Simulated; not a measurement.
# CdS: electrons along c and perpendicular to it

Greenockite (CdS) (space group P6₃mc, No. 186), with a = 4.150 Å and c = 6.737 Å. The plot compares the c axis with directions perpendicular to it, at 300 K. Bands from the unnamed code (PBE, 18 × 18 × 8 k-points) were interpolated to a fine mesh. Transport follows from them with one relaxation time τ for all states and with bands that stay as they are when carriers are added. The cell is the measured one.

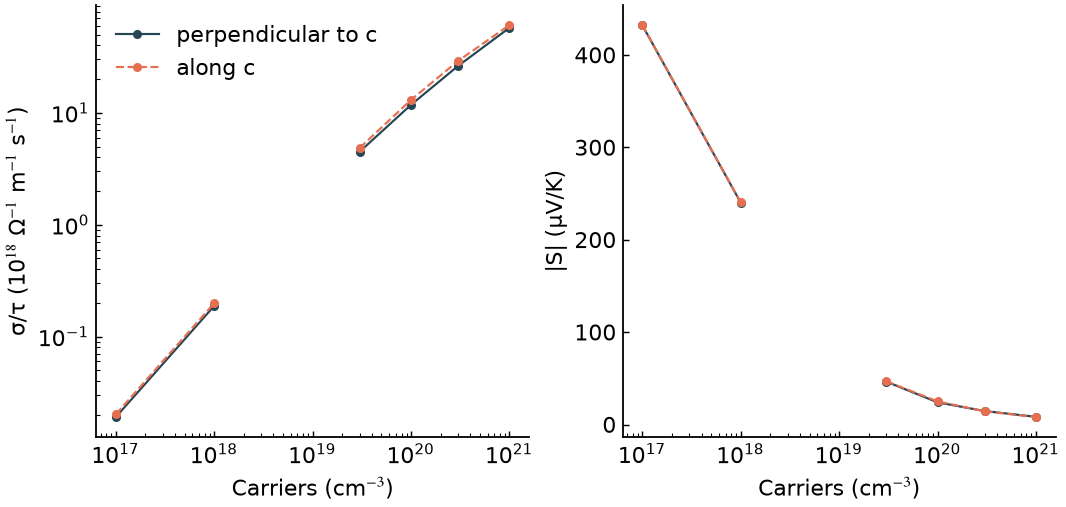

At 10²⁰ electrons per cm³ σ/τ is 1.1 times as large along c as perpendicular to it, while |S| differs by 1 µV/K (24 perpendicular to c, 25 along it). The ratio is that of σ/τ; a relaxation time that depends on direction would change it. Points that the mesh of k-points doesn't resolve are missing. The runs have no spin–orbit coupling.

Values given without a source come from calculations.

Measured cost of this study's runs, whether or not they are used above (unnamed code, PBE, CdS, 4 atoms, k-mesh 9×9×4, cutoff 420 eV), all on 4 threads of Intel Xeon Platinum 8259CL at 2.50GHz (Skylake/Cascade Lake), shared host:

| run | dense mesh | wall time |
| --- | --- | --- |
| SCF | – | 2.8 s |
| SCF, dense-mesh levels and bands, from a saved state | 18×18×8 | 14 s |
| SCF and states at listed k-points, from a saved state | – | 7.6 s |
